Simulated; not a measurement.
**C10N: single-point calculation (part 1 of 3)**

The run: single-point calculation of C10N (slab, 11 atoms in the cell). Method and program: DFT, PBEsol, plane waves, PAW, spin-polarised.

The structure derives from an entry of the Crystallography Open Database. Figures and captions count atoms from 1; the log counts them from 0 in places.

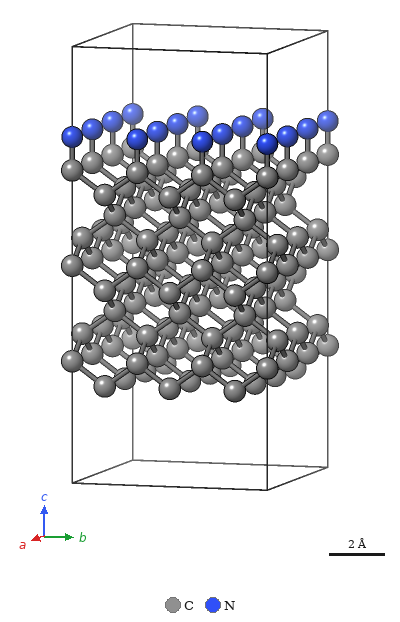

Fig. 1: The input geometry (ball-and-stick view of the 3 × 3 repeat of the cell, with the vacuum cut short, seen slightly off an axis). An atom can appear more than once, as a periodic image.

Input
```yaml
crystal:
  lattice:
    - [2.5129226041, 0.0, 0.0]
    - [0.0, 2.5129226041, 0.0]
    - [0.0, 0.0, 26.9960707628]
  atoms:
    - { symbol: C, position: [0.0, 0.5, 0.3148606356] }
    - { symbol: C, position: [0.0, 0.0, 0.347771066] }
    - { symbol: C, position: [0.5, 0.0, 0.3806814963] }
    - { symbol: C, position: [0.5, 0.5, 0.4135919267] }
    - { symbol: C, position: [0.0, 0.5, 0.4465023571] }
    - { symbol: C, position: [0.0, 0.0, 0.4794141608] }
    - { symbol: C, position: [0.5, 0.0, 0.5123126981] }
    - { symbol: C, position: [0.5, 0.5, 0.5451916035] }
    - { symbol: C, position: [0.0, 0.5, 0.5783851905] }
    - { symbol: C, position: [0.0, 0.0, 0.6106462658] }
    - { symbol: "N", position: [0.0, 0.0, 0.6566740542], spin: -3.0 }
kpoints:
  mp_grid: { grid: [11, 11, 1], shift: [0.5, 0.5, 0.0] }
hamiltonian:
  xc: pbesol
scf:
  occupations: { method: gaussian, width: 0.05 }
output:
  forces: true
  eigenvalues: true
magnetization:
  spin_polarized: true
efield:
  axis: 3
  dipole_correction: true
  ramp_width: 0.04
accuracy: high
```

Launch command:
```bash
dft run input.yaml --threads 2 --pin off --max-ram 5120MiB --backend cpu --events-out ev --progress --plain --runs-dir out
```

Output
```
Engine: dft, aarch64-unknown-linux-gnu
Pseudopotentials: kind: paw
Pseudopotential: C, paw, valence charge 4, recommended cutoff 420 eV (normal), C.paw
Pseudopotential: N, paw, valence charge 5, recommended cutoff 420 eV (normal), N.paw
Functional definition: PBEsol
  exchange = pbesol_x
  correlation = pbesol_c
Crystal: 11 atoms, lattice volume = 170.474 Å³
Basis set: ecut = 420 eV, 3323 PW (Γ), exchange–correlation on 40×40×432 points (8 copies of the dense FFT grid, shifted against one another)
Bands: 35, of which v1, the nominal top of the filled ones, is band 23 counted from 1 (22 counted from 0)
Symmetry: 4 space group operations
k-points: 36 of 121
Non-local potential: C, projectors of the file, l = 0: 2, l = 1: 2, l = 2: 1
Non-local potential: N, projectors of the file, l = 0: 2, l = 1: 2, l = 2: 1
PAW form: soft (Blöchl's): semilocal exchange-correlation on the pseudo side does not see the compensation charge
PAW frozen core: C, regenerated for the run's functional, and the local potential with it (the file was generated under x = pbe(κ = 0.804, μ = 0.2195149727645171), c = pbe(β = 0.06672455060314922))
PAW frozen core: N, regenerated for the run's functional, and the local potential with it (the file was generated under x = pbe(κ = 0.804, μ = 0.2195149727645171), c = pbe(β = 0.06672455060314922))
PAW one-centre angular grid: C, 110 points (default); XC on 64 Gauss nodes
PAW one-centre angular grid: N, 110 points (default); XC on 64 Gauss nodes
Initial density: superposition of atomic densities (neutral atoms: chi_scale 0, normalization atom)
Starting moments: Σ|m| = 3 μB on 1 of 11 sites
Initial wavefunctions: pseudopotential atomic-orbital guess
Functional: x = pbesol(κ = 0.804, μ = 0.12345679012345678), c = pbesol(β = 0.046)
```

The run behind this (11 atoms in its input) took 46 s (wall time) on 2 threads of Arm Neoverse V2, with a peak memory of 0.6 GiB. The host was shared, so the time is rough. The program was a development build.
